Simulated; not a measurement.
# CH2ClIOSi: single points with varied inputs

Aim: run CH2ClIOSi under a spread of inputs, and see what each costs and gives.

Program: an electronic-structure code, Gaussian basis. Level of theory: the settings change from run to run. These are calculated values, not measurements.

### 1 The geometry

An earlier PBE0-D4 in a triple-zeta def2 set relaxation fixed the geometry. I takes a core potential in def2 sets; no spin-orbit term is included.

SMILES `Cl[Si]1(I)CO1`, 7 atoms, charge 0, spin multiplicity 1.

Atoms are counted from 1 here; the program's logs count them from 0.

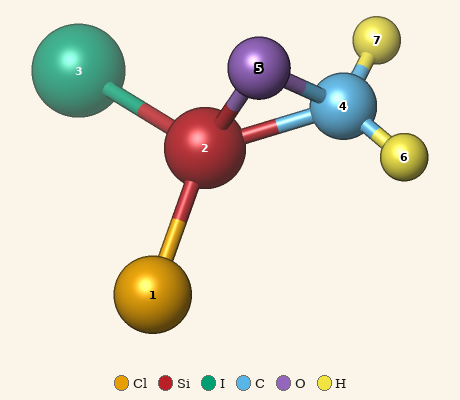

The structure; chlorine amber, silicon red, iodine teal, carbon blue, oxygen purple, hydrogen yellow; atoms are numbered from 1 in the order of the file.

Geometry (Å):

| atom | x (Å) | y (Å) | z (Å) |
| --- | --- | --- | --- |
| Cl1 | -1.7210 | -1.8023 | -0.4279 |
| Si2 | -0.0451 | -0.7400 | -0.0295 |
| I3 | 1.6335 | -2.1530 | 0.9405 |
| C4 | -0.0447 | 1.0471 | 0.0971 |
| O5 | 0.4308 | 0.3542 | -1.1490 |
| H6 | -0.9436 | 1.6341 | -0.0757 |
| H7 | 0.7513 | 1.5918 | 0.5987 |

### 2 PBEsol/def2-TZVPD

This run has charge -1, multiplicity 2, D4 dispersion.

in.yaml reads:

```yaml
crystal:
  periodic: [false, false, false]
  atoms:
    - {symbol: Cl, position_ang: [-1.720993, -1.802320, -0.427929]}
    - {symbol: Si, position_ang: [-0.045126, -0.739977, -0.029472]}
    - {symbol: I, position_ang: [1.633454, -2.152966, 0.940544]}
    - {symbol: C, position_ang: [-0.044670, 1.047104, 0.097145]}
    - {symbol: O, position_ang: [0.430815, 0.354167, -1.149018]}
    - {symbol: H, position_ang: [-0.943573, 1.634104, -0.075725]}
    - {symbol: H, position_ang: [0.751292, 1.591787, 0.598654]}
basis:
  gaussian: {orbitals: def2-TZVPD}
total_charge: -1
magnetization: {spin_polarized: true, initial_magnetization: 1}
hamiltonian: {xc: {name: PBEsol}, dispersion: d4}
output: {forces: true}
```

Launch:

```console
$ dft run in.yaml --threads 4 --pin off --events-out ev --progress --plain --max-ram 10444MiB
```

What it wrote:

```text
Functional definition: PBEsol
  name "PBEsol"
  cite "Perdew et al., Phys. Rev. Lett. 100, 136406 (2008) doi:10.1103/PhysRevLett.100.136406"
  cite "Perdew, Burke & Ernzerhof, Phys. Rev. Lett. 77, 3865 (1996) doi:10.1103/PhysRevLett.77.3865"
  parent pbesol
  exchange = pbesol_x
  correlation = pbesol_c
1429 factors; their error is unknown
mean field evaluation 1: about -31551.5472 eV, gradient 3.4e1 eV
mean field evaluation 2: about -31519.0776 eV, gradient 8.4e1 eV
mean field evaluation 4: about -31556.7451 eV, gradient 1.4e1 eV
mean field evaluation 8: about -31557.3988 eV, gradient 1.9e-1 eV
mean field evaluation 16: about -31557.3684 eV, gradient 4.2e-3 eV
mean field evaluation 32: about -31556.5893 eV, gradient 5.1e0 eV
mean field -31557.36837555 eV, -1159.7118974487 hartree, gradient 4.5e-5 eV, S^2 0.751304; 6 other end points of the search recorded, 0 dependent functions left out
the calculation of the forces begins
reference -31557.36844138 eV, -1159.7118998681 hartree; 37, 36 occupied and 206, 207 virtual orbitals, 1429 factors
Total energy: -31557.45853218 eV, -1159.7152106441 hartree
Atom 0 at    -1.720993    -1.802320    -0.427929 Å, force    -1.826301    -0.748107    -0.610814 eV/Å
Atom 1 at    -0.045126    -0.739977    -0.029472 Å, force     0.002512    -0.275724     0.771399 eV/Å
Atom 2 at     1.633454    -2.152966     0.940544 Å, force     1.694876    -1.212634     0.853092 eV/Å
Atom 3 at    -0.044670     1.047104     0.097145 Å, force    -0.037828     0.702875    -0.324831 eV/Å
Atom 4 at     0.430815     0.354167    -1.149018 Å, force     0.195950     1.014336    -0.766571 eV/Å
Atom 5 at    -0.943573     1.634104    -0.075725 Å, force    -0.325713     0.297740    -0.115858 eV/Å
Atom 6 at     0.751292     1.591787     0.598654 Å, force     0.296504     0.221512     0.193584 eV/Å
Dipole moment:    -0.599171     0.649659    -0.113643 e Å
```

It took 7 s on 4 threads of Intel Xeon Platinum 8488C, shared host; peak memory 0.59 GiB.

Largest force 2.252 eV/Å, ⟨S²⟩ 0.751.

### 3 B2GP-PLYP/def2-TZVP

Changes to in.yaml since step 2:

```diff
@@ -11,6 +11,3 @@
 basis:
-  gaussian: {orbitals: def2-TZVPD}
-total_charge: -1
-magnetization: {spin_polarized: true, initial_magnetization: 1}
-hamiltonian: {xc: {name: PBEsol}, dispersion: d4}
-output: {forces: true}
+  gaussian: {orbitals: def2-TZVP}
+hamiltonian: {xc: {name: B2GP-PLYP}}
```

Launched as before.

What it wrote:

```text
Functional definition: B2GP-PLYP
  name "B2GP-PLYP"
  cite "Karton, Tarnopolsky, Lamère, Schatz & Martin, J. Phys. Chem. A 112, 12868 (2008) doi:10.1021/jp801805p"
  cite "Becke, Phys. Rev. A 38, 3098 (1988) doi:10.1103/PhysRevA.38.3098"
  cite "Lee, Yang & Parr, Phys. Rev. B 37, 785 (1988) doi:10.1103/PhysRevB.37.785"
  parameter a = 0.65
  parameter c = 0.36
  exchange = (1 - a)*b88_x + a*exact_x
  correlation = (1 - c)*lyp_c + c*(mp2_os + mp2_ss)
1414 factors; integrals over basis functions are off by at most 1.4e-3 eV
mean field evaluation 1: about -31586.8972 eV, gradient 4.3e1 eV
mean field evaluation 2: about -31587.0862 eV, gradient 4.4e1 eV
mean field evaluation 4: about -31590.8547 eV, gradient 5.4e0 eV
mean field evaluation 8: about -31590.9204 eV, gradient 4.4e-1 eV
mean field evaluation 16: about -31590.9208 eV, gradient 5.0e-4 eV
mean field -31590.92081467 eV, -1160.9449268437 hartree, gradient 3.5e-6 eV, S^2 0.000000; 0 other end points of the search recorded, 0 dependent functions left out
16 core orbitals not correlated: weight in the atoms' cores, before any rotation towards them, 1.000 or more for the frozen orbitals, at most 0.000 for the correlated occupied ones
reference -31590.92093765 eV, -1160.9449313632 hartree; 20, 20 occupied and 162, 162 virtual orbitals, 1414 factors
second order -36.68448175 eV of doubles, -0.00000000 eV of singles
Total energy: -31604.12735108 eV, -1161.4302581051 hartree
```

Run time: 3.2 s. Hardware: 4 threads of Intel Xeon Platinum 8488C, shared host; peak memory 0.54 GiB.

### 4 PBE0/def2-mTZVPP

Set apart from the defaults: finite nuclei, high accuracy.

Changes to in.yaml since step 3:

```diff
@@ -11,3 +11,5 @@
 basis:
-  gaussian: {orbitals: def2-TZVP}
-hamiltonian: {xc: {name: B2GP-PLYP}}
+  gaussian: {orbitals: def2-mTZVPP, nuclear_model: gaussian}
+hamiltonian: {xc: {name: PBE0}}
+accuracy: high
+output: {forces: true}
```

Same command.

What it wrote:

```text
Functional definition: PBE0
  name "PBE0"
  cite "Adamo & Barone, J. Chem. Phys. 110, 6158 (1999) doi:10.1063/1.478522"
  cite "Perdew, Burke & Ernzerhof, Phys. Rev. Lett. 77, 3865 (1996) doi:10.1103/PhysRevLett.77.3865"
  parent pbe
  parameter a = 0.25
  parameter kappa = 0.804
  parameter beta = 0.06672455060314922
  exchange = (1 - a)*pbe_x(kappa = kappa, mu = beta*pi^2/3) + a*exact_x
  correlation = pbe_c(beta = beta)
2730 factors; integrals over basis functions are off by at most 2.3e-8 eV
mean field evaluation 1: about -31602.4506 eV, gradient 5.3e1 eV
mean field evaluation 2: about -31581.7419 eV, gradient 1.1e2 eV
mean field evaluation 4: about -31608.1047 eV, gradient 8.0e0 eV
mean field evaluation 8: about -31608.4371 eV, gradient 8.0e-1 eV
mean field evaluation 16: about -31608.4389 eV, gradient 4.4e-4 eV
mean field -31608.43893822 eV, -1161.5887060103 hartree, gradient 5.0e-8 eV, S^2 0.000000; 0 other end points of the search recorded, 0 dependent functions left out
the calculation of the forces begins
reference -31608.43894066 eV, -1161.5887060997 hartree; 36, 36 occupied and 107, 107 virtual orbitals, 2730 factors
Total energy: -31608.43894066 eV, -1161.5887060997 hartree
Atom 0 at    -1.720993    -1.802320    -0.427929 Å, force    -0.213434    -0.125337    -0.058708 eV/Å
Atom 1 at    -0.045126    -0.739977    -0.029472 Å, force     0.015545    -0.025817     0.123616 eV/Å
Atom 2 at     1.633454    -2.152966     0.940544 Å, force     0.141916    -0.112806     0.079938 eV/Å
Atom 3 at    -0.044670     1.047104     0.097145 Å, force    -0.008947     0.116571     0.029728 eV/Å
Atom 4 at     0.430815     0.354167    -1.149018 Å, force     0.066879     0.126262    -0.181047 eV/Å
Atom 5 at    -0.943573     1.634104    -0.075725 Å, force    -0.029115     0.011839    -0.007984 eV/Å
Atom 6 at     0.751292     1.591787     0.598654 Å, force     0.027156     0.009288     0.014457 eV/Å
Dipole moment:    -0.038612     0.044318     0.319375 e Å
```

It took 5.5 s on 4 threads of Intel Xeon Platinum 8488C, shared host; peak memory 0.71 GiB.

Largest force 0.254 eV/Å, dipole 1.56 D.

### 5 B3LYP5/def2-mTZVP

This run has density fitting with def2-universal-jkfit.

Changes to in.yaml since step 4:

```diff
@@ -11,5 +11,3 @@
 basis:
-  gaussian: {orbitals: def2-mTZVPP, nuclear_model: gaussian}
-hamiltonian: {xc: {name: PBE0}}
-accuracy: high
-output: {forces: true}
+  gaussian: {orbitals: def2-mTZVP, fitting: {mean_field: def2-universal-jkfit}}
+hamiltonian: {xc: {name: B3LYP5}}
```

Same command.

What it wrote:

```text
Functional definition: B3LYP5
  name "B3LYP5"
  cite "Stephens, Devlin, Chabalowski & Frisch, J. Phys. Chem. 98, 11623 (1994) doi:10.1021/j100096a001"
  cite "Becke, Phys. Rev. A 38, 3098 (1988) doi:10.1103/PhysRevA.38.3098"
  cite "Lee, Yang & Parr, Phys. Rev. B 37, 785 (1988) doi:10.1103/PhysRevB.37.785"
  cite "Vosko, Wilk & Nusair, Can. J. Phys. 58, 1200 (1980) doi:10.1139/p80-159"
  parameter a0 = 0.2
  parameter ax = 0.72
  parameter ac = 0.81
  exchange = (1 - a0 - ax)*slater_x + ax*b88_x + a0*exact_x
  correlation = (1 - ac)*vwn5_c + ac*lyp_c
662 factors; integrals over basis functions are off by at most 8.8e-1 eV
mean field evaluation 1: about -31607.2358 eV, gradient 6.0e1 eV
mean field evaluation 2: about -31571.1338 eV, gradient 1.4e2 eV
mean field evaluation 4: about -31614.2790 eV, gradient 1.3e1 eV
mean field evaluation 8: about -31614.5923 eV, gradient 1.2e-1 eV
mean field evaluation 16: about -31614.5923 eV, gradient 3.8e-5 eV
mean field -31614.59229173 eV, -1161.8148375806 hartree, gradient 3.8e-5 eV, S^2 0.000000; 0 other end points of the search recorded, 0 dependent functions left out
reference -31614.59254745 eV, -1161.8148469782 hartree; 36, 36 occupied and 93, 93 virtual orbitals, 662 factors
Total energy: -31614.59254745 eV, -1161.8148469782 hartree
```

Wall time 0.85 s (4 threads of Intel Xeon Platinum 8488C, shared host).

### 6 wB97X-V/ANO-RCC-VTZP

Set apart from the defaults: relativity set to scalar.

Changes to in.yaml since step 5:

```diff
@@ -11,3 +11,4 @@
 basis:
-  gaussian: {orbitals: def2-mTZVP, fitting: {mean_field: def2-universal-jkfit}}
-hamiltonian: {xc: {name: B3LYP5}}
+  gaussian: {orbitals: ANO-RCC-VTZP}
+hamiltonian: {xc: {name: wB97X-V}, pseudopotentials: {relativity: scalar}}
+output: {forces: true}
```

The command is unchanged.

What it wrote:

```text
Functional definition: wB97X-V
  name "wB97X-V"
  cite "Mardirossian & Head-Gordon, Phys. Chem. Chem. Phys. 16, 9904 (2014) doi:10.1039/C3CP54374A"
  cite "Becke, J. Chem. Phys. 107, 8554 (1997) doi:10.1063/1.475007"
  cite "Vydrov & Van Voorhis, J. Chem. Phys. 133, 244103 (2010) doi:10.1063/1.3521275"
  parameter omega = 0.3/bohr
  parameter cx = 0.167
  parameter cx1 = 0.603
  parameter cx2 = 1.194
  parameter css0 = 0.556
  parameter css1 = -0.257
  parameter cos0 = 1.219
  parameter cos1 = -1.850
  parameter b = 6.0
  parameter c = 0.01
  exchange = spin_sum(e_x_unif_sr(omega)*poly(b97_u_x, 1 - cx, cx1, cx2)) + cx*exact_x_sr(omega) + exact_x_lr(omega)
  correlation = spin_sum(e_c_pw_same_spin*poly(b97_u_same, css0, css1))
      + integral(e_c_pw_opposite_spin*poly(b97_u_opposite, cos0, cos1)) + vv10(b, c)
1991 factors; their error is unknown
379 factors; integrals over basis functions are off by at most 5.4e-6 eV
mean field evaluation 1: about -217188.0027 eV, gradient 4.8e1 eV
mean field evaluation 2: about -217186.1607 eV, gradient 6.1e1 eV
mean field evaluation 4: about -217192.5166 eV, gradient 2.4e0 eV
mean field evaluation 8: about -217192.5380 eV, gradient 5.8e-2 eV
mean field evaluation 16: about -217192.7198 eV, gradient 2.2e-4 eV
mean field -217192.71978653 eV, -7981.6852336420 hartree, gradient 1.4e-5 eV, S^2 0.000000; 0 other end points of the search recorded, 0 dependent functions left out
the calculation of the forces begins
reference -217192.71978349 eV, -7981.6852335301 hartree; 50, 50 occupied and 174, 174 virtual orbitals, 1991 factors
Total energy: -217192.71978349 eV, -7981.6852335301 hartree
Relativity: scalar
Atom 0 at    -1.720993    -1.802320    -0.427929 Å, force    -0.041976    -0.025909    -0.005859 eV/Å
Atom 1 at    -0.045126    -0.739977    -0.029472 Å, force     0.020277    -0.165572     0.169478 eV/Å
Atom 2 at     1.633454    -2.152966     0.940544 Å, force    -0.041577     0.033294    -0.022404 eV/Å
Atom 3 at    -0.044670     1.047104     0.097145 Å, force    -0.076689     0.066079     0.180097 eV/Å
Atom 4 at     0.430815     0.354167    -1.149018 Å, force     0.122432     0.082005    -0.285819 eV/Å
Atom 5 at    -0.943573     1.634104    -0.075725 Å, force     0.017461     0.002678    -0.012308 eV/Å
Atom 6 at     0.751292     1.591787     0.598654 Å, force     0.000072     0.007425    -0.023185 eV/Å
Dipole moment:    -0.046352     0.041572     0.329708 e Å
```

Run time: 18 s. Hardware: 4 threads of Intel Xeon Platinum 8488C, shared host; peak memory 1.4 GiB.

Largest force 0.322 eV/Å, dipole 1.61 D.

### 7 PBE0-DH/def2-TZVP

Changes to in.yaml since step 6:

```diff
@@ -11,4 +11,4 @@
 basis:
-  gaussian: {orbitals: ANO-RCC-VTZP}
-hamiltonian: {xc: {name: wB97X-V}, pseudopotentials: {relativity: scalar}}
+  gaussian: {orbitals: def2-TZVP}
+hamiltonian: {xc: {name: PBE0-DH}}
 output: {forces: true}
```

Same command.

What it wrote:

```text
Functional definition: PBE0-DH
  name "PBE0-DH"
  cite "Brémond & Adamo, J. Chem. Phys. 135, 024106 (2011) doi:10.1063/1.3604569"
  cite "Perdew, Burke & Ernzerhof, Phys. Rev. Lett. 77, 3865 (1996) doi:10.1103/PhysRevLett.77.3865"
  parameter a = 1/2
  parameter c = 1/8
  exchange = (1 - a)*pbe_x + a*exact_x
  correlation = (1 - c)*pbe_c + c*(mp2_os + mp2_ss)
1414 factors; integrals over basis functions are off by at most 1.4e-3 eV
mean field evaluation 1: about -31600.0345 eV, gradient 4.5e1 eV
mean field evaluation 2: about -31600.1911 eV, gradient 4.5e1 eV
mean field evaluation 4: about -31604.2581 eV, gradient 7.2e0 eV
mean field evaluation 8: about -31604.3607 eV, gradient 5.7e-1 eV
mean field evaluation 16: about -31604.3613 eV, gradient 3.4e-4 eV
mean field -31604.36132731 eV, -1161.4388565731 hartree, gradient 2.9e-6 eV, S^2 0.000000; 0 other end points of the search recorded, 0 dependent functions left out
16 core orbitals not correlated: weight in the atoms' cores, before any rotation towards them, 1.000 or more for the frozen orbitals, at most 0.000 for the correlated occupied ones
reference -31604.36134621 eV, -1161.4388572677 hartree; 20, 20 occupied and 162, 162 virtual orbitals, 1414 factors
second order -38.91990990 eV of doubles, -0.00000000 eV of singles
the calculation of the forces begins
Total energy: -31609.22633495 eV, -1161.6176423062 hartree
Atom 0 at    -1.720993    -1.802320    -0.427929 Å, force     0.139643     0.084671     0.038752 eV/Å
Atom 1 at    -0.045126    -0.739977    -0.029472 Å, force     0.037263     0.109659    -0.131679 eV/Å
Atom 2 at     1.633454    -2.152966     0.940544 Å, force    -0.108692     0.083832    -0.057199 eV/Å
Atom 3 at    -0.044670     1.047104     0.097145 Å, force     0.004457    -0.055282    -0.025795 eV/Å
Atom 4 at     0.430815     0.354167    -1.149018 Å, force    -0.098498    -0.085788     0.246526 eV/Å
Atom 5 at    -0.943573     1.634104    -0.075725 Å, force     0.108499    -0.071660     0.004316 eV/Å
Atom 6 at     0.751292     1.591787     0.598654 Å, force    -0.082672    -0.065432    -0.074921 eV/Å
Dipole moment:    -0.043077     0.032875     0.323810 e Å
```

Wall time 8.5 s (4 threads of Intel Xeon Platinum 8488C, shared host); peak memory 0.68 GiB.

Largest force 0.279 eV/Å, dipole 1.58 D.

### 8 SPW92/def2-TZVPD

Set apart from the defaults: multiplicity 3, a grid of angular degree 23.

Changes to in.yaml since step 7:

```diff
@@ -11,4 +11,5 @@
 basis:
-  gaussian: {orbitals: def2-TZVP}
-hamiltonian: {xc: {name: PBE0-DH}}
+  gaussian: {orbitals: def2-TZVPD, final_grid: {core_spheres: 8, valence_spheres: 7, degree: 23}}
+magnetization: {spin_polarized: true, initial_magnetization: 2}
+hamiltonian: {xc: {name: SPW92}}
 output: {forces: true}
```

Same command.

What it wrote:

```text
Functional definition: SPW92
  name "SPW92"
  cite "Dirac, Proc. Camb. Phil. Soc. 26, 376 (1930) doi:10.1017/S0305004100016108"
  cite "Slater, Phys. Rev. 81, 385 (1951) doi:10.1103/PhysRev.81.385"
  cite "Perdew & Wang, Phys. Rev. B 45, 13244 (1992) doi:10.1103/PhysRevB.45.13244"
  exchange = slater_x
  correlation = pw_c
1429 factors; their error is unknown
mean field evaluation 1: about -31482.3627 eV, gradient 7.2e1 eV
mean field evaluation 2: about -30866.3749 eV, gradient 2.3e2 eV
mean field evaluation 4: about -31496.8305 eV, gradient 5.3e1 eV
mean field evaluation 8: about -31509.9106 eV, gradient 7.0e0 eV
mean field evaluation 16: about -31510.3647 eV, gradient 4.1e-2 eV
mean field evaluation 32: about -31510.3375 eV, gradient 2.7e-4 eV
mean field evaluation 64: about -31510.2778 eV, gradient 9.5e-1 eV
mean field evaluation 96: about -31509.5708 eV, gradient 1.9e0 eV
mean field -31510.33746804 eV, -1157.9835434766 hartree, gradient 8.2e-6 eV, S^2 2.001668; 8 other end points of the search recorded, 0 dependent functions left out
the calculation of the forces begins
reference -31510.33752661 eV, -1157.9835456290 hartree; 37, 35 occupied and 206, 208 virtual orbitals, 1429 factors
Total energy: -31510.33752661 eV, -1157.9835456290 hartree
Atom 0 at    -1.720993    -1.802320    -0.427929 Å, force    -1.516047    -0.418940    -0.637040 eV/Å
Atom 1 at    -0.045126    -0.739977    -0.029472 Å, force    -1.164224    -2.659179     0.168844 eV/Å
Atom 2 at     1.633454    -2.152966     0.940544 Å, force     2.473703    -1.689937     1.210753 eV/Å
Atom 3 at    -0.044670     1.047104     0.097145 Å, force     1.027887     3.170079    -2.437794 eV/Å
Atom 4 at     0.430815     0.354167    -1.149018 Å, force    -0.561177     1.720856     1.285422 eV/Å
Atom 5 at    -0.943573     1.634104    -0.075725 Å, force    -0.558029    -0.070773     0.036614 eV/Å
Atom 6 at     0.751292     1.591787     0.598654 Å, force     0.297887    -0.052106     0.373200 eV/Å
Dipole moment:    -0.008294     0.444109     0.192519 e Å
```

Run time: 9 s. Hardware: 4 threads of Intel Xeon Platinum 8488C, shared host; peak memory 0.96 GiB.

Largest force 4.129 eV/Å, dipole 2.33 D, ⟨S²⟩ 2.002.

### 9 BLYP/def2-TZVPP

This run has charge -1, multiplicity 2, high accuracy, the search for lower states set to full.

Changes to in.yaml since step 8:

```diff
@@ -11,5 +11,7 @@
 basis:
-  gaussian: {orbitals: def2-TZVPD, final_grid: {core_spheres: 8, valence_spheres: 7, degree: 23}}
-magnetization: {spin_polarized: true, initial_magnetization: 2}
-hamiltonian: {xc: {name: SPW92}}
-output: {forces: true}
+  gaussian: {orbitals: def2-TZVPP}
+total_charge: -1
+magnetization: {spin_polarized: true, initial_magnetization: 1}
+hamiltonian: {xc: {name: BLYP}}
+accuracy: high
+scf: {lower_state_search: full}
```

The command is unchanged.

What it wrote:

```text
Functional definition: BLYP
  name "BLYP"
  cite "Becke, Phys. Rev. A 38, 3098 (1988) doi:10.1103/PhysRevA.38.3098"
  cite "Lee, Yang & Parr, Phys. Rev. B 37, 785 (1988) doi:10.1103/PhysRevB.37.785"
  parameter beta = 0.0042
  parameter a = 0.04918
  parameter b = 0.132
  parameter c = 0.2533
  parameter d = 0.349
  exchange = b88_x(beta = beta)
  correlation = lyp_c(a = a, b = b, c = c, d = d)
3801 factors; integrals over basis functions are off by at most 2.9e-8 eV
mean field evaluation 1: about -31611.6121 eV, gradient 3.9e1 eV
mean field evaluation 2: about -31611.6061 eV, gradient 3.9e1 eV
mean field evaluation 4: about -31617.3356 eV, gradient 2.0e1 eV
mean field evaluation 8: about -31619.0935 eV, gradient 3.3e-1 eV
mean field evaluation 16: about -31619.0929 eV, gradient 1.7e-3 eV
mean field evaluation 32: about -31619.0929 eV, gradient 1.9e-8 eV
mean field evaluation 64: about -31619.0929 eV, gradient 9.0e-4 eV
mean field evaluation 96: about -31619.0929 eV, gradient 1.1e-3 eV
mean field evaluation 128: about -31619.0929 eV, gradient 3.8e-3 eV
mean field -31619.09292086 eV, -1161.9802326505 hartree, gradient 2.0e-8 eV, S^2 0.751954; 4 other end points of the search recorded, 0 dependent functions left out
reference -31619.09297598 eV, -1161.9802346761 hartree; 37, 36 occupied and 187, 188 virtual orbitals, 3801 factors
Total energy: -31619.09297598 eV, -1161.9802346761 hartree
```

Run time: 20 s. Hardware: 4 threads of Intel Xeon Platinum 8488C, shared host; peak memory 1.4 GiB.

⟨S²⟩ 0.752.

### 10 The runs in one table

| level | charge | multiplicity | geometry | functions | energy (eV) | time |
| --- | --- | --- | --- | --- | --- | --- |
| PBEsol/def2-TZVPD | -1 | 2 | relaxed | 243 | -31557.459 | 7 s |
| B2GP-PLYP/def2-TZVP | 0 | 1 | relaxed | 198 | -31604.127 | 3.2 s |
| PBE0/def2-mTZVPP | 0 | 1 | relaxed | 143 | -31608.439 | 5.5 s |
| B3LYP5/def2-mTZVP | 0 | 1 | relaxed | 129 | -31614.593 | 0.85 s |
| wB97X-V/ANO-RCC-VTZP | 0 | 1 | relaxed | 224 | -217192.720 | 18 s |
| PBE0-DH/def2-TZVP | 0 | 1 | relaxed | 198 | -31609.226 | 8.5 s |
| SPW92/def2-TZVPD | 0 | 3 | relaxed | 243 | -31510.338 | 9 s |
| BLYP/def2-TZVPP | -1 | 2 | relaxed | 224 | -31619.093 | 20 s |

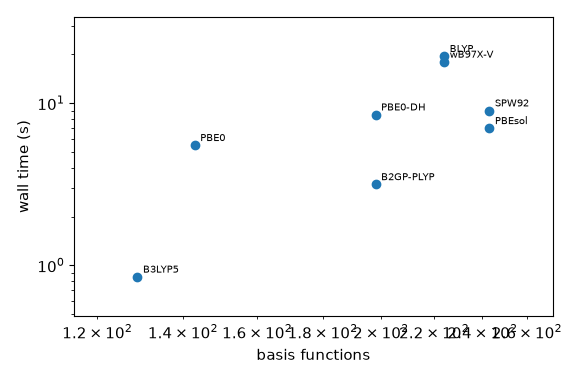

Wall time against the number of basis functions (shared host).

### 11 Results

```
                                         quantity                      value
                                             runs                          8
                                         quickest  B3LYP5/def2-mTZVP, 0.85 s
                                          slowest      BLYP/def2-TZVPP, 20 s
spread of total energies, same state and geometry                185588.6 eV
                  dipole, same state and geometry             1.56 to 1.61 D
```

Run time spans a factor of 23, from B3LYP5/def2-mTZVP to BLYP/def2-TZVPP. The jobs differ in tasks and options as well as level. Total energies at one charge and spin differ by 185589 eV between levels, so only differences within one level mean anything. Some of these runs are scalar-relativistic and others not, which shifts the totals of all-electron atoms past neon by several eV an atom and more; core potentials, where a basis has them, take the core out of the total altogether. At the PBE0-D4/def2-TZVP geometry and in the same state, the sound runs without point charges leave forces up to 0.32 eV/Å (wB97X-V/ANO-RCC-VTZP). At that geometry and state the dipole changes by 3 % between the lowest and highest value.
